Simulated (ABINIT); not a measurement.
# AgCl (Pm-3m): a self-consistent loop beyond G0W0, cycle by cycle, part 3 of 3

Aim: iterate the self-energy on AgCl (Pm-3m) and follow the gap from cycle to cycle.

ABINIT 10.8.3; LDA and many-body steps on it, plane waves. Known limits of the many-body steps: not at the basis limit; d shell near the gap, gap tends to lie low; no spin-orbit coupling; coarse k mesh.

So far. Step 11 (QSGW, cycle 3): Against the cycle before, the gap moves by +0.209 eV.

### 14. QSGW, cycle 4

This step: QSGW on LDA, plane waves, norm-conserving pseudopotentials.

File run.abi:

```
acell 3*1.0 Angstrom
rprim 
  3.433973000000 0.000000000000 0.000000000000
  0.000000000000 3.433973000000 0.000000000000
  0.000000000000 0.000000000000 3.433973000000
ntypat 2
znucl 47 17
natom 2
typat 1 2
xred 
  0.000000000000 0.000000000000 0.000000000000
  0.500000000000 0.500000000000 0.500000000000
pp_dirpath "pseudos"
pseudos "Ag.upf, Cl.upf"
ecut 39
ngkpt 4 4 4
nshiftk 1
shiftk 0 0 0
kptopt 1
chksymbreak 0
istwfk *1
occopt 1
irdwfk 1
optdriver 4
nband 43
gwcalctyp 28
ecutsigx 39
symsigma 0
nkptgw 10
kptgw 
  0.0000000000 0.0000000000 0.0000000000
  0.2500000000 0.0000000000 0.0000000000
  0.5000000000 0.0000000000 0.0000000000
  0.2500000000 0.2500000000 0.0000000000
  0.5000000000 0.2500000000 0.0000000000
  0.5000000000 0.5000000000 0.0000000000
  0.2500000000 0.2500000000 0.2500000000
  0.5000000000 0.2500000000 0.2500000000
  0.5000000000 0.5000000000 0.2500000000
  0.5000000000 0.5000000000 0.5000000000
bdgw 
  6 32
  6 32
  6 32
  6 32
  6 32
  6 32
  6 32
  6 32
  6 32
  6 32
ecuteps 4
irdscr 1
ppmodel 1
irdqps 1
rhoqpmix 0.3
indata_prefix "in"
outdata_prefix "out"
tmpdata_prefix "tmp"
```

Launch:

```bash
$ OMP_NUM_THREADS=1 mpirun -n 4 abinit run.abi > log
```

Numbers of over 12 decimals in the logs are rounded to 6 here.

Output:

```text
.Version 10.8.3 of ABINIT. v10.8.2 released Aug 2026.

 Symmetries : space group Pm -3 m (#221); Bravais cP (primitive cubic)
[... echo of the input left out ...]
== DATASET  1 ==================================================================
-   mpi_nproc: 4, omp_nthreads: 1 (-1 if OMP is not activated)

--- !DatasetInfo
iteration_state: {dtset: 1, }
dimensions: {natom: 2, nkpt: 10, mband: 43, nsppol: 1, nspinor: 1, nspden: 1, mpw: 3197, }
cutoff_energies: {ecut:  39.0, pawecutdg:  -1.0, }
[...]
.  kptgw no:  3; Maximum DeltaE = (   0.048   0.014) for band index: 27
[...]
.  kptgw no:  9; Maximum DeltaE = (   0.063   0.001) for band index: 25
.  kptgw no: 10; Maximum DeltaE = (   0.339   0.020) for band index: 27

== END DATASET(S) ==============================================================
================================================================================

 -outvars: echo values of variables after computation  --------
           etotal      0.0000000000E+00
            nband          43
             nkpt          10
          spgroup         221
 [... the other variables as echoed above ...]

 Calculation completed.
```

Elapsed: 99 s, on 4 MPI ranks of Arm Neoverse V2, shared host; peak memory 1.8 GiB.

Numbers from this step:

```yaml
quasiparticle_gap_on_the_mesh: 2.766 eV
gap_of_the_density_functional_on_the_mesh: 0.2732 eV
k_of_the_valence_top: 0.5, 0, 0
k_of_the_conduction_bottom: 0, 0, 0
least_direct_quasiparticle_gap_on_the_computed_points: 4.223 eV
```

Against the cycle before, the gap moves by +0.001 eV.

### 15. Screening, 4×4×4 mesh, 43 bands, screening to 108.8 eV

This step: RPA screening on LDA, plane waves, norm-conserving pseudopotentials.

File run.abi:

```
acell 3*1.0 Angstrom
rprim 
  3.433973000000 0.000000000000 0.000000000000
  0.000000000000 3.433973000000 0.000000000000
  0.000000000000 0.000000000000 3.433973000000
ntypat 2
znucl 47 17
natom 2
typat 1 2
xred 
  0.000000000000 0.000000000000 0.000000000000
  0.500000000000 0.500000000000 0.500000000000
pp_dirpath "pseudos"
pseudos "Ag.upf, Cl.upf"
ecut 39
ngkpt 4 4 4
nshiftk 1
shiftk 0 0 0
kptopt 1
chksymbreak 0
istwfk *1
occopt 1
irdwfk 1
optdriver 3
nband 43
ecuteps 4
inclvkb 2
awtr 1
symchi 1
gwcalctyp 28
mbpt_sciss 2.645 eV
nqptdm 1
qptdm 
  0 0 0
indata_prefix "in"
outdata_prefix "out"
tmpdata_prefix "tmp"
```

Output:

```text
.Version 10.8.3 of ABINIT. v10.8.2 released Aug 2026.

 Symmetries : space group Pm -3 m (#221); Bravais cP (primitive cubic)
[... echo of the input left out ...]
== DATASET  1 ==================================================================
-   mpi_nproc: 4, omp_nthreads: 1 (-1 if OMP is not activated)

--- !DatasetInfo
iteration_state: {dtset: 1, }
dimensions: {natom: 2, nkpt: 10, mband: 43, nsppol: 1, nspinor: 1, nspden: 1, mpw: 3197, }
cutoff_energies: {ecut:  39.0, pawecutdg:  -1.0, }
[...]
[... chi0 elements left out ...]
 For q-point:  0.000010 0.000020 0.000030
  dielectric constant =   5.4406
  dielectric constant without local fields =   5.7211

  Average fulfillment of the sum rule on Im[epsilon] for q-point    1 :     38.12  [%]
[... wings left out ...]
== END DATASET(S) ==============================================================
================================================================================

 -outvars: echo values of variables after computation  --------
           etotal      0.0000000000E+00
            nband          43
             nkpt          10
          spgroup         221
 [... the other variables as echoed above ...]

 Calculation completed.
```

Run time: 3.1 s. Hardware: 4 MPI ranks; peak memory 0.56 GiB; 12 s of CPU time.

This step gave:

| Property | Result |
| --- | --- |
| ε∞ with local fields, on this mesh, along the program's q direction | 5.441 |
| the same without local fields | 5.721 |
| plasma frequency | 29.75 eV |
| plane waves in the screening matrix | 93 |

This screening uses the functional's bands under a rigid shift, the mean opening of the cycle before.

### 16. Screening, 4×4×4 mesh, 43 bands, screening to 108.8 eV

This step: RPA screening on LDA from quasiparticle energies and orbitals, plane waves, norm-conserving pseudopotentials.

run.abi: that of step 15 with these lines changed.

```diff
@@ -29,7 +29,15 @@
 symchi 1
+irdqps 1
 gwcalctyp 28
-mbpt_sciss 2.645 eV
-nqptdm 1
+nqptdm 9
 qptdm 
-  0 0 0
+  0.2500000000 0.0000000000 0.0000000000
+  0.5000000000 0.0000000000 0.0000000000
+  0.2500000000 0.2500000000 0.0000000000
+  0.5000000000 0.2500000000 0.0000000000
+  0.5000000000 0.5000000000 0.0000000000
+  0.2500000000 0.2500000000 0.2500000000
+  0.5000000000 0.2500000000 0.2500000000
+  0.5000000000 0.5000000000 0.2500000000
+  0.5000000000 0.5000000000 0.5000000000
 indata_prefix "in"
```

File mrgscr.stdin:

```
2
merged
q0_SCR
out_SCR
1
```

Launch:

```bash
$ OMP_NUM_THREADS=1 mpirun -n 4 abinit run.abi > log; mrgscr < mrgscr.stdin
```

Output:

```text
.Version 10.8.3 of ABINIT. v10.8.2 released Aug 2026.

 Symmetries : space group Pm -3 m (#221); Bravais cP (primitive cubic)
[... echo of the input left out ...]
== DATASET  1 ==================================================================
-   mpi_nproc: 4, omp_nthreads: 1 (-1 if OMP is not activated)

--- !DatasetInfo
iteration_state: {dtset: 1, }
dimensions: {natom: 2, nkpt: 10, mband: 43, nsppol: 1, nspinor: 1, nspden: 1, mpw: 3197, }
cutoff_energies: {ecut:  39.0, pawecutdg:  -1.0, }
[...]
q-point number  1        q = ( 0.250000, 0.000000, 0.000000) [r.l.u.]
--------------------------------------------------------------------------------
[... chi0 elements left out ...]
  Average fulfillment of the sum rule on Im[epsilon] for q-point    2 :     60.53  [%]

--------------------------------------------------------------------------------
  q-point number  2        q = ( 0.500000, 0.000000, 0.000000) [r.l.u.]
--------------------------------------------------------------------------------
[... chi0 elements left out ...]
  Average fulfillment of the sum rule on Im[epsilon] for q-point    3 :     51.66  [%]

 [... 7 further q-points ...]
```

Wall time 6.9 s (4 MPI ranks); peak memory 0.54 GiB.

This step gave:

* plasma frequency: 29.75 eV
* plane waves in the screening matrix: 93

This screening reads the quasiparticle levels of the cycle before.

### 17. QSGW, cycle 5

This step: QSGW on LDA, plane waves, norm-conserving pseudopotentials.

run.abi: that of step 16 with these lines changed.

```diff
@@ -23,12 +23,10 @@
 irdwfk 1
-optdriver 3
+optdriver 4
 nband 43
-ecuteps 4
-inclvkb 2
-awtr 1
-symchi 1
-irdqps 1
 gwcalctyp 28
-nqptdm 9
-qptdm 
+ecutsigx 39
+symsigma 0
+nkptgw 10
+kptgw 
+  0.0000000000 0.0000000000 0.0000000000
   0.2500000000 0.0000000000 0.0000000000
@@ -42,2 +40,18 @@
   0.5000000000 0.5000000000 0.5000000000
+bdgw 
+  6 32
+  6 32
+  6 32
+  6 32
+  6 32
+  6 32
+  6 32
+  6 32
+  6 32
+  6 32
+ecuteps 4
+irdscr 1
+ppmodel 1
+irdqps 1
+rhoqpmix 0.3
 indata_prefix "in"
```

Launch:

```bash
$ OMP_NUM_THREADS=1 mpirun -n 4 abinit run.abi > log
```

Output:

```text
.Version 10.8.3 of ABINIT. v10.8.2 released Aug 2026.

 Symmetries : space group Pm -3 m (#221); Bravais cP (primitive cubic)
[... echo of the input left out ...]
== DATASET  1 ==================================================================
-   mpi_nproc: 4, omp_nthreads: 1 (-1 if OMP is not activated)

--- !DatasetInfo
iteration_state: {dtset: 1, }
dimensions: {natom: 2, nkpt: 10, mband: 43, nsppol: 1, nspinor: 1, nspden: 1, mpw: 3197, }
cutoff_energies: {ecut:  39.0, pawecutdg:  -1.0, }
[...]
.  kptgw no:  3; Maximum DeltaE = (   0.041   0.009) for band index: 23
[...]
.  kptgw no:  9; Maximum DeltaE = (  -0.013  -0.014) for band index: 26
.  kptgw no: 10; Maximum DeltaE = (   0.070  -0.009) for band index: 25

== END DATASET(S) ==============================================================
================================================================================

 -outvars: echo values of variables after computation  --------
           etotal      0.0000000000E+00
            nband          43
             nkpt          10
          spgroup         221
 [... the other variables as echoed above ...]

 Calculation completed.
```

Elapsed: 1.7 min, on 4 MPI ranks; peak memory 1.8 GiB; 6.8 min of CPU time.

This step gave:

```yaml
quasiparticle_gap_on_the_mesh: 2.758 eV
gap_of_the_density_functional_on_the_mesh: 0.2732 eV
k_of_the_valence_top: 0.5, 0, 0
k_of_the_conduction_bottom: 0, 0, 0
least_direct_quasiparticle_gap_on_the_computed_points: 4.215 eV
```

Against the cycle before, the gap moves by −0.008 eV.

### 18. The runs together

Times are wall times on 4 MPI ranks of Arm Neoverse V2, shared host, good to a factor of about two. A run's time includes the screening step that it read.

| run | mesh | bands | screening cutoff (eV) | DFT gap (eV) | gap on the mesh (eV) | direct (eV) | ε∞ used | time |
| --- | --- | --- | --- | --- | --- | --- | --- | --- |
| G0W0 | 4×4×4 | 43 | 108.8 | 0.273 | 1.745 | 3.309 | 8.34 | 11 s |
| QSGW, cycle 1 | 4×4×4 | 43 | 108.8 | 0.273 | 2.093 | 3.718 | 8.34 | 1.8 min |
| QSGW, cycle 2 | 4×4×4 | 43 | 108.8 | 0.273 | 2.556 | 4.051 | 5.95 | 1.9 min |
| QSGW, cycle 3 | 4×4×4 | 43 | 108.8 | 0.273 | 2.765 | 4.197 | 5.59 | 1.9 min |
| QSGW, cycle 4 | 4×4×4 | 43 | 108.8 | 0.273 | 2.766 | 4.223 | 5.48 | 1.8 min |
| QSGW, cycle 5 | 4×4×4 | 43 | 108.8 | 0.273 | 2.758 | 4.215 | 5.44 | 1.9 min |

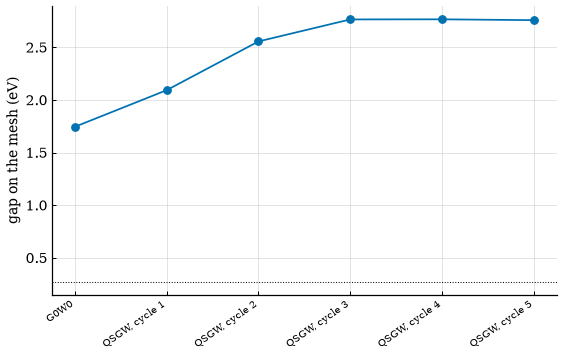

The gap through the cycles; the dotted line is the starting gap.

### 19. Outcome

```json
{
 "G0W0": "1.745 eV",
 "QSGW, cycle 1": "2.093 eV",
 "QSGW, cycle 2": "2.556 eV",
 "QSGW, cycle 3": "2.765 eV",
 "QSGW, cycle 4": "2.766 eV",
 "QSGW, cycle 5": "2.758 eV",
 "known limits": "not at the basis limit; d shell near the gap, gap tends to lie low; no spin-orbit coupling; coarse k mesh"
}
```

**Reading.** Only the bands that the input lists are updated; the others, empty or deep, keep the functional's energies or take a rigid shift. QSGW ends at 2.76 eV, +1.01 eV from G0W0, after 5 cycles that took 9.1 min beside the first screening; the last moved the gap by 0.008 eV. Bands and cutoff are finite, so the gap is not at the basis limit. The miss can reach some tenths of an eV and take either sign; the mesh is an error of its own. The 4×4×4 mesh is coarse for this cell, which bears on the long-range parts of exchange and screening. In the updated screening the q = 0 part is built from Kohn-Sham bands under a rigid shift, the other q from the quasiparticle levels. A d shell, filled or nearly so, lies near the gap. One-shot GW converges very slowly in bands there, not always from below, and on a semilocal start the gap tends to come out low; starts rich in exact exchange can overshoot instead. The many-body steps are scalar-relativistic: spin-orbit coupling is not in them.

[Paths, hosts, dates, memory and timing lines, banners, echoed tables and standing remarks are left out of the program output.]

[Logs are printed without paths, hosts, clocks, repeated set-up lines and the standing remarks that a program may print on its own settings, such as how far it seeks lower states.]

[Runs of the session that timed out or met a known fault of the program may be left out.]

[Hosts, paths, dates, database ids (printed as entryN), source tags and the programs' standing remarks are cut or masked in the printed files.]

[G0W0 gaps are taken among the corrected bands and points alone; a level outside them can change the order at an edge.]

[Where the unnamed code stands beside ABINIT at settings called matched, ABINIT's density can come from a denser mesh and the files from another edition; pairs whose starting gaps differed by over 0.03 eV were left out, so agreement reads better than it is.]
